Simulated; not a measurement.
**SrNiO2: one candidate structure**

Where does SrNiO2 go from the start given, structure reported for this formula (Cmcm, No. 63)?

Method: DFT PBE, scalar-relativistic, plane waves, PAW.

## Step 1: The system as given

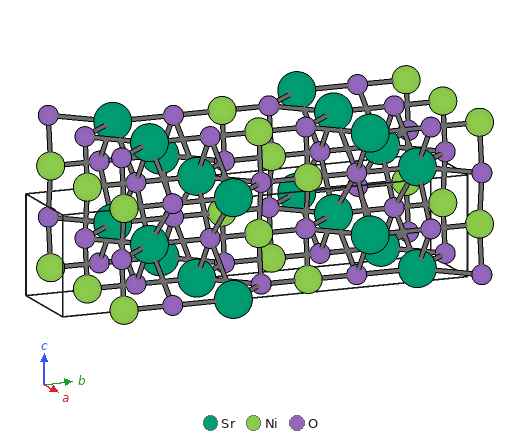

Start, viewed slightly off an axis; strontium teal, nickel green, oxygen purple. 2×1×2 cells are drawn. The cell drawn here is the conventional one.

Structure file:

```cif
data_structure
_symmetry_space_group_name_H-M 'Cmcm'
_symmetry_Int_Tables_number 63
_cell_length_a 3.5810
_cell_length_b 16.3620
_cell_length_c 3.9150
_cell_angle_alpha 90.000
_cell_angle_beta 90.000
_cell_angle_gamma 90.000
_cell_volume 229.39
loop_
_atom_site_label
_atom_site_type_symbol
_atom_site_symmetry_multiplicity
_atom_site_Wyckoff_symbol
_atom_site_fract_x
_atom_site_fract_y
_atom_site_fract_z
_atom_site_occupancy
Sr1 Sr 4 c 0.50000 0.83100 0.25000 1
Ni1 Ni 4 c 0.50000 0.56100 0.25000 1
O1 O 4 c 0.00000 0.94500 0.25000 1
O2 O 4 c 0.50000 0.68100 0.25000 1
```

## Step 2: A first look at the start

The input, input.yaml:

```yaml
crystal:
  lattice:
    - [1.7905, -8.181, 0.0]
    - [1.7905, 8.181, 0.0]
    - [0.0, 0.0, 3.915]
  atoms:
    - { symbol: Sr, position: [0.669, 0.331, 0.25] }
    - { symbol: Sr, position: [0.331, 0.669, 0.75] }
    - { symbol: Ni, position: [0.939, 0.061, 0.25], spin: 2.0 }
    - { symbol: Ni, position: [0.061, 0.939, 0.75], spin: 2.0 }
    - { symbol: O, position: [0.055, 0.945, 0.25] }
    - { symbol: O, position: [0.945, 0.055, 0.75] }
    - { symbol: O, position: [0.819, 0.181, 0.25] }
    - { symbol: O, position: [0.181, 0.819, 0.75] }
basis:
  ecutwfc: 420
kpoints:
  mp_grid: { grid: [6, 6, 6] }
hamiltonian:
  xc: pbe
scf:
  occupations: { method: gaussian, width: 0.1 }
  lower_state_search: "off"
output:
  forces: true
  stress: true
  eigenvalues: true
  populations: true
magnetization:
  spin_polarized: true
```

The run is started by

```
$ dft run input.yaml --threads 1 --pin off --max-ram 2560MiB --backend cpu --events-out ev --progress --plain --runs-dir out
```

The log of the run (excerpt; [...] marks lines left out):

```text
Warning: RAYON_NUM_THREADS=1 ignored (pool sized by the plan → 1); use --threads N
[...]
Pseudopotentials: kind: paw
Pseudopotential: Sr, paw, valence charge 10, recommended cutoff 420 eV (normal), Sr.paw
Pseudopotential: Ni, paw, valence charge 18, recommended cutoff 420 eV (normal), Ni.paw
Pseudopotential: O, paw, valence charge 6, recommended cutoff 420 eV (normal), O.paw
Functional definition: PBE
[...]
Crystal: 8 atoms, lattice volume = 114.694 Å³
Basis set: ecut = 420 eV, 2235 PW (Γ), FFT grids on a1+a2, a2, a3, exchange–correlation on 48×120×54 points (8 copies of the dense FFT grid, shifted against one another)
Bands: 51, of which v1, the nominal top of the filled ones, is band 40 counted from 1 (39 counted from 0)
[...]
  atom   6  O      0.00000000    -0.49122634    -0.00000000
  atom   7  O      0.00000000    -0.83561571    -0.00000000
  atom   8  O      0.00000000     0.83561571     0.00000000
[...]
--- Stress (GPa, compression-positive) ---
        2.391614      -0.000000      -0.000000
       -0.000000      -4.956620      -0.000000
       -0.000000      -0.000000      -7.806310
  P = ⅓ Tr σ = -3.4571 GPa (-34.571 kbar)
--- Band table (eV; the first three rows and the last of 104) ---
[...]
--- Löwdin populations: 8 sites ---
  site symbol       q [e]    m [muB]
     0     Sr      8.3300    -0.0014
     1     Sr      8.3300    -0.0014
     2     Ni     17.1983     0.2695
     3     Ni     17.1983     0.2695
     4      O      6.9095     0.0655
     5      O      6.9095     0.0655
     6      O      7.1730     0.0033
     7      O      7.1730     0.0033
  spilling = 0.009731 (of n_electrons = 80.000000)
```

Wall time 1.8 min (1 thread of Arm Neoverse V1, shared host); peak memory 0.65 GiB.

By site:

```
atom  moment in the atom's sphere (μB)  Löwdin electrons
 Sr1                              0.00              8.33
 Sr2                              0.00              8.33
 Ni3                              0.27             17.20
 Ni4                              0.27             17.20
  O5                              0.05              6.91
  O6                              0.05              6.91
  O7                              0.00              7.17
  O8                              0.00              7.17
```

The Löwdin counts miss 0.78 of the 80 electrons, which the atomic orbitals do not span, so they are no charges.

From the probe: pressure -3.5 GPa, largest force 0.84 eV/Å, gap on this mesh none (metal). Stress or forces are large, so a loose relaxation on a coarse mesh comes first.

(Continued in part 2 of 3.)
